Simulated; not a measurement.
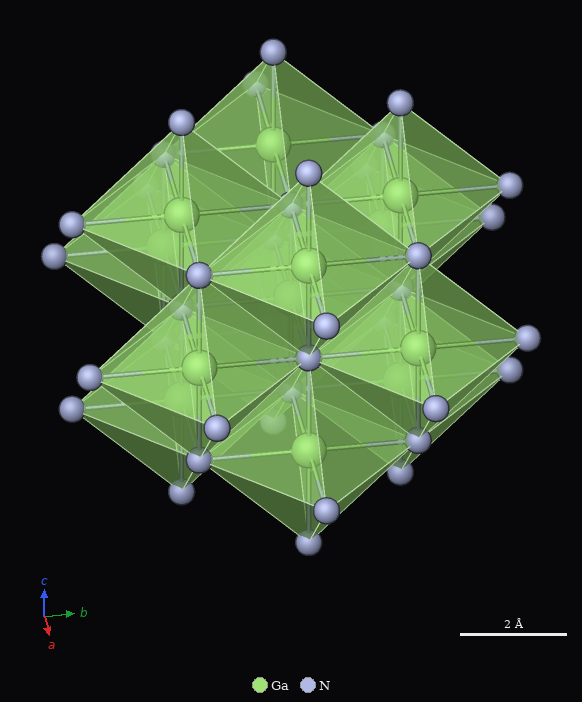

The structure (polyhedral view of the cell 4 times as large as that of the calculation, set on its symmetry axes, seen at an oblique angle; polyhedra are completed across the faces of the cell). An atom can appear more than once, as a periodic image.

**Wannier-function calculation, with input and output: GaN**

System: GaN (Fm-3m, 2 atoms in the cell).
Method: maximally localised Wannier functions of PBE bands, plane waves, PAW, no spin polarisation.

The structure derives from an entry of the Crystallography Open Database. The geometry comes from this level: r2SCAN. It belongs to a series of runs on one base structure; here: all s p, disentangled.

**Input**
```yaml
crystal:
  lattice:
    - [0.0, 2.1085153689, 2.1085153689]
    - [2.1085153689, 0.0, 2.1085153689]
    - [2.1085153689, 2.1085153689, 0.0]
  atoms:
    - { symbol: Ga, position: [0.5, 0.5, 0.5] }
    - { symbol: "N", position: [0.0, 0.0, 0.0] }
kpoints:
  mp_grid: { grid: [8, 8, 8] }
  band_path:
    path:
      - [[0.0, 0.0, 0.0], [0.5, -2.538812988007e-34, 0.5], [0.625, 0.25, 0.625]]
      - [[0.375, 0.375, 0.75], [0.0, 0.0, 0.0], [0.5, 0.5, 0.5], [0.5, 0.25, 0.75], [0.5, -2.538812988007e-34, 0.5]]
    npoints: 10
hamiltonian:
  xc: pbe
scf:
  occupations: { method: fixed }
  n_extra_bands: 8
output:
  forces: false
  stress: false
  eigenvalues: true
  wannier:
    kmesh: [6, 6, 6]
    projections:
      - { species: "N", l: s, shell: 2 }
      - { species: "N", l: p, shell: 2 }
      - { species: Ga, l: s, shell: 4 }
      - { species: Ga, l: p, shell: 4 }
    minimise: true
    write_hr: true
    conv_tol: 1.0e-08
    max_iter: 3000
    disentanglement: { window: [-12.72, 29.94], frozen_window: [5.28, 15.44] }
  write_density: true
  write_potential: true
  elf: true
  volumetric_format: npy
```

**File wannier.win**
```
! dft wannier90 interface
! projections by site (counted from 0) and shell: 1 2S, 1 2P, 0 4S, 0 4P
! states of the run's bands (counted from 1): 1-17
num_bands = 17
num_wann  = 8
num_iter  = 2000
conv_tol = 1e-8
conv_window = 5
dis_win_min = -12.72
dis_win_max = 29.94
dis_froz_min = 5.28
dis_froz_max = 15.44
dis_num_iter = 10000
guiding_centres = true
write_hr = true

begin unit_cell_cart
Ang
                      0.0             2.1085153689             2.1085153689
             2.1085153689                      0.0             2.1085153689
             2.1085153689             2.1085153689                      0.0
end unit_cell_cart

begin atoms_frac
Ga                       0.5                      0.5                      0.5
N                        0.0                      0.0                      0.0
end atoms_frac

mp_grid = 6 6 6
```

Run as:
```bash
dft run input.yaml --threads 4 --pin off --max-ram 3686MiB --backend cpu --events-out ev --progress --plain --runs-dir out
```

**What the program printed**
```
scf.n_extra_bands = 8 over 9 filled bands (N_el = 18.0): the run solves 17 bands
Engine: dft, aarch64-unknown-linux-gnu
Pseudopotentials: kind: paw
Pseudopotential: Ga, paw, valence charge 13, recommended cutoff 420 eV (normal), Ga.paw
Pseudopotential: N, paw, valence charge 5, recommended cutoff 420 eV (normal), N.paw
Functional definition: PBE
  parameter kappa = 0.804
  parameter beta = 0.06672455060314922
  exchange = pbe_x(kappa = kappa, mu = beta*pi^2/3)
  correlation = pbe_c(beta = beta)
Crystal: 2 atoms, lattice volume = 18.748 Å³
Basis set: ecut = 420 eV, 339 PW (Γ)
Bands: 17, of which v1, the nominal top of the filled ones, is band 9 counted from 1 (8 counted from 0)
Symmetry: 48 space group operations
Space group: Fm-3m (ITA 225), of the structure as read, at distance tolerance 2.7e-5 Å
k-points: 29 of 512
Non-local potential: Ga, projectors of the file, l = 0: 2, l = 1: 2, l = 2: 3, l = 3: 1
Non-local potential: N, projectors of the file, l = 0: 2, l = 1: 2, l = 2: 1
PAW form: soft (Blöchl's): semilocal exchange-correlation on the pseudo side does not see the compensation charge
PAW one-centre angular grid: Ga, 590 points (default); XC on 64 Gauss nodes
PAW one-centre angular grid: N, 110 points (default); XC on 64 Gauss nodes
Initial density: superposition of atomic densities (neutral atoms: chi_scale 0, normalization atom), corrected by the library's trained network
Initial wavefunctions: pseudopotential atomic-orbital guess
Functional: x = pbe(κ = 0.804, μ = 0.2195149727645171), c = pbe(β = 0.06672455060314922)
SCF iter   1: F=—  HF=-4166.944256 eV  |F-HF|=—  |Δ(HF+E_count)|=         —  Δρ=2.39e-3  dr2=3.79e-4  ethr=1.77e-3  ⟨swp⟩=4.2  Hψ=2141  notcnv=0  defer=114
preconditioner: auto → none  [insulator: Δε(μ)=0.660 eV  Ē_g=25.837 eV  n_scr=8 (ndim 8)  ℏωp=36.4 eV  f_vac=0.000  ε∞_Penn≈3.0]
SCF iter   2: F=—  HF=-4166.944187 eV  |F-HF|=—  |Δ(HF+E_count)|=   6.91e-5  Δρ=1.17e-3  dr2=8.36e-5  ethr=2.11e-6  ⟨swp⟩=2.1  Hψ=984  notcnv=0  defer=143
SCF iter   3: F=—  HF=-4166.944250 eV  |F-HF|=—  |Δ(HF+E_count)|=   6.25e-5  Δρ=2.55e-4  dr2=9.46e-6  ethr=4.64e-7  ⟨swp⟩=2.6  Hψ=709  notcnv=0  defer=127
SCF iter   4: F=—  HF=-4166.944244 eV  |F-HF|=—  |Δ(HF+E_count)|=   6.20e-6  Δρ=6.87e-5  dr2=7.15e-7  ethr=5.26e-8  ⟨swp⟩=2.0  Hψ=649  notcnv=0  defer=108
iter 5 did not close the SCF: its close was put off for the readings that it lacked (scf_convergence_deferred on its scf_iter line)
SCF iter   5: F=-4166.944243 eV  HF=-4166.944243 eV  |F-HF|=5.84e-8  |Δ(HF+E_count)|=   1.90e-7  Δρ=1.78e-5  dr2=4.57e-8  ethr=3.97e-9  ⟨swp⟩=2.0  Hψ=497  notcnv=0  defer=111
SCF iter   6: F=-4166.944243 eV  HF=-4166.944243 eV  |F-HF|=2.75e-10  |Δ(HF+E_count)|=   2.40e-8  Δρ=4.19e-6  dr2=1.14e-9  ethr=2.54e-10  ⟨swp⟩=4.7  Hψ=2237  notcnv=0
SCF 1 converged in 6 iterations: F = -4166.944243 eV  dr2 = 1.14e-9
  greatest PAW one-centre occupation: 0.997 electrons in one spin orbital (limit 2), on the Ga atom at site 0 (counted from 0), in its partial waves of l = 2
NSCF: frozen V_eff on 62 k-points
NSCF: frozen V_eff on 19 k-points
the Wannier pass solved 19 of the 216 points of its mesh, and has the states at the others by symmetry: states obtained by the crystal's operations at points that were solved too leave a residual of 2.69e-13 eV (read by the count's bands and the next), within 4.17e-6 eV
NSCF: frozen V_eff on 19 k-points
the Wannier pass solved 19 of the 216 points of its mesh, and has the states at the others by symmetry: states obtained by the crystal's operations at points that were solved too leave a residual of 3.58e-13 eV (read by the count's bands and the next), within 4.17e-6 eV
SCF converged after 6 iterations
Free energy (F): -4166.944243 eV
Harris-Foulkes:  -4166.944243 eV  (|F-HF|=2.75e-10)
Internal energy: -4166.944243 eV  (E = F + TS)
E sigma→0 (E₀):  -4166.944243 eV
Fermi energy:    13.282899 eV
--- Per-component energies (eV) ---
  E_band       = 49.532482
  E_kinetic    = 248.627188
  E_local      = -1661.026303  (includes V_loc(G=0)·N_el)
  E_nonlocal   = 477.278973
  E_hartree    = 781.395912
  E_xc         = -128.704090
  E_vxc        = -134.270303  (∫ρ·V_xc dr)
  E_paw        = -2124.049015  (= ΣΔE_a)
  E_vpaw       = -443.869005  (= ΣTr[D̂ρ^β])
  E_aug_tail   = -0.000124  (compensation charges beyond the density's cutoff)
  E_ewald      = -1760.466785
  E_smearing   = -0.000000  (= −TS)
  E_closure    = -0.000000  (closes the sum)
  Σ components = -4166.944243   (vs F -4166.944243, Δ=0.00e0)
--- Band table (eV; the first three rows and the last of 29) ---
  k-point 0: bands = ["-4.0626", "-0.7525", "-0.7525", "-0.7525", "-0.6559", "-0.6559", "12.7817", "12.7817", "12.7817", "15.6110", "27.9573", "27.9573", "27.9573", "29.2160", "29.2160", "29.2160", "29.3957"]
  k-point 1: bands = ["-3.7582", "-0.7645", "-0.7419", "-0.7419", "-0.6715", "-0.6715", "11.1212", "12.8168", "12.8168", "16.9175", "25.0021", "26.8343", "26.8343", "29.0253", "29.4022", "29.4022", "33.2985"]
  k-point 2: bands = ["-2.8977", "-0.7986", "-0.7986", "-0.7933", "-0.6252", "-0.6252", "8.5053", "12.9225", "12.9225", "18.2169", "22.9915", "24.6471", "24.6471", "28.7902", "31.0682", "31.0682", "38.0407"]
  k-point 28: bands = ["-2.1744", "-0.7474", "-0.7474", "-0.7337", "-0.4683", "2.0577", "7.9227", "7.9227", "8.6679", "18.4774", "23.2563", "23.6710", "23.6710", "31.8900", "31.8900", "40.6026", "43.0552"]
Wannier search: line search 1 of at most 3000: gauge-dependent spread (as the search counts it) 3.7253699 Å², largest recent change 1.4e0 Å² and fall left 1.3e-2 Å² against conv_tol 1.0e-8 Å², 0 stops escaped
Wannier search: line search 100 of at most 3000: gauge-dependent spread (as the search counts it) 2.1590998 Å², largest recent change 9.8e-8 Å² and fall left 8.4e-9 Å² against conv_tol 1.0e-8 Å², 1 stop escaped
```

**File rho_z.tsv**
```
# z_ang	rho[e/angstrom^3]
# format = dft-planar-average/11
# lattice	0.000000000	2.108515369	2.108515369
# lattice	2.108515369	0.000000000	2.108515369
# lattice	2.108515369	2.108515369	0.000000000
# sites	2
# site	31	2.108515369	2.108515369	2.108515369
# site	7	0.000000000	0.000000000	0.000000000
0.000000	7.581858e-1
0.149095	7.420457e-1
0.298189	6.935722e-1
0.447284	6.211307e-1
0.596378	5.518771e-1
0.745473	5.265325e-1
0.894567	6.047224e-1
1.043662	8.804028e-1
1.192756	1.412040e0
1.341851	2.030341e0
1.490946	2.318297e0
1.640040	2.030341e0
1.789135	1.412040e0
1.938229	8.804028e-1
2.087324	6.047224e-1
2.236418	5.265325e-1
2.385513	5.518771e-1
2.534607	6.211307e-1
2.683702	6.935722e-1
2.832796	7.420457e-1
```

**File wannier.spreads.toml**
```
omega_i_ang2 = 7.438225803783169
omega_d_ang2 = 0.006048685572507186
omega_od_ang2 = 2.1530510814667667
omega_total_ang2 = 9.597325570822443
least_projectability = 0.7036327875916624
b_vectors_match_mmn = true
n_iter = 102
converged = true
rejected_fitted_steps = 3
dis_converged = true
dis_n_iter = 101
dis_n_moved = 0
dis_level_miss = 0.0027714780485689414

[[wannier]]
r = [-0.19942850397789147, 0.19944961398696737, 0.19936758042699468]
spread = 0.647223403213359

[[wannier]]
r = [0.1994469074753532, 0.19938042151980365, -0.19941804424703602]
spread = 0.6472235559119464

[[wannier]]
r = [-0.1994016121288623, -0.19943039918889147, -0.19941209134659718]
spread = 0.6472247053554576

[[wannier]]
r = [0.19938318262139992, -0.19939957679101522, 0.19946247989533517]
spread = 0.6472247500289732

[[wannier]]
r = [2.437019436037338, 2.436990628885243, 1.7800472615220733]
spread = 1.7521015710067296

[[wannier]]
r = [1.7800516100568975, 1.7800275179878535, 1.7800213779419432]
spread = 1.7521040088077182

[[wannier]]
r = [1.7800168916523404, 2.437002414723006, 2.4369714540427982]
spread = 1.7521101365840597

[[wannier]]
r = [2.4369737583512103, 1.780040842263168, 2.4370219422251798]
spread = 1.7521134399139875

[[curvature_check]]
after_line_search = 12
omega_tilde_before_ang2 = 3.684614929941987
krylov_steps = 84
lowest_ritz_value_ang2 = -1.2038012147604034
residual_ang2 = 3.758701610118705e-18
settled = true
first_negative_step = 3
curvature_along_ang2 = -0.2966264351391383
angle_rad = 1.5707963267948966
omega_tilde_after_ang2 = 3.0702414804456377
outcome = "escaped"

[[curvature_check]]
after_line_search = 102
omega_tilde_before_ang2 = 2.1590997670392738
krylov_steps = 59
lowest_ritz_value_ang2 = 0.003105176160628357
residual_ang2 = 3.719894715616049e-11
settled = true
outcome = "no-negative-curvature"
```

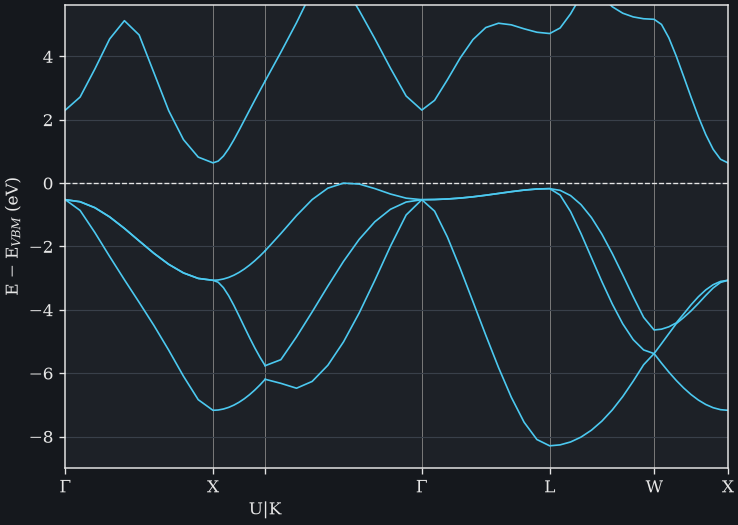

Band structure along Γ–X–U|K–Γ–L–W–X, with energies from the valence-band top. There is a gap of 0.64 eV on this path, indirect, from between K and Γ to X.

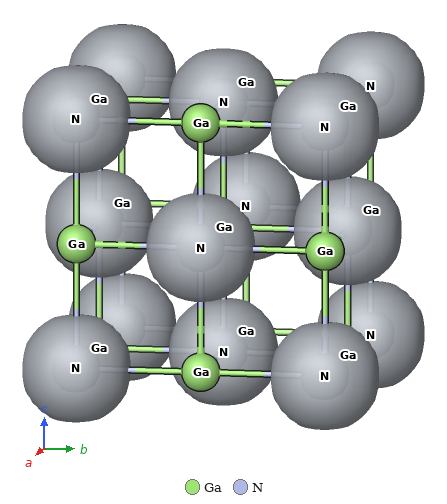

Isosurface of the ELF at 0.65 (grey), seen slightly off an axis. Core shells and regions of very low density are left out. Sticks mark near contacts. The outline is the cell set on symmetry axes. Values along the shortest contacts: Ga–N (2.11 Å): the ELF is about 0.35 at the midpoint. In a PAW calculation such maps are meaningful between the atoms, not at the nuclei.

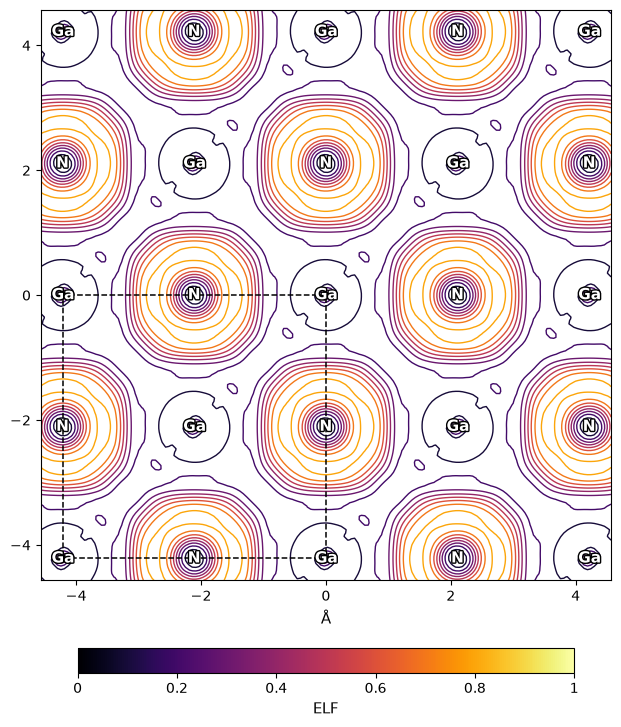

ELF on the (010) plane of the conventional cell. Ga–N (2.11 Å): the ELF is about 0.35 at the midpoint.

**Key numbers**

```json
{"quantity": "outcome", "value": "converged"}
{"quantity": "space group (tolerance 0.01 Å)", "value": "Fm-3m (225)"}
{"quantity": "electrons treated", "value": "18"}
{"quantity": "free energy", "value": "−4166.9442 eV"}
{"quantity": "total spread of the Wannier functions", "value": "9.597 Å²"}
{"quantity": "Fermi energy", "value": "13.283 eV"}
{"quantity": "gap on the k-point mesh", "value": "0.66 eV"}
{"quantity": "hardware", "value": "4 threads of Arm Neoverse V2, 24 GiB of memory available, shared host"}
{"quantity": "wall time", "value": "2.1 s (CPU time 5.8 s)"}
{"quantity": "peak memory", "value": "0.29 GiB"}
```
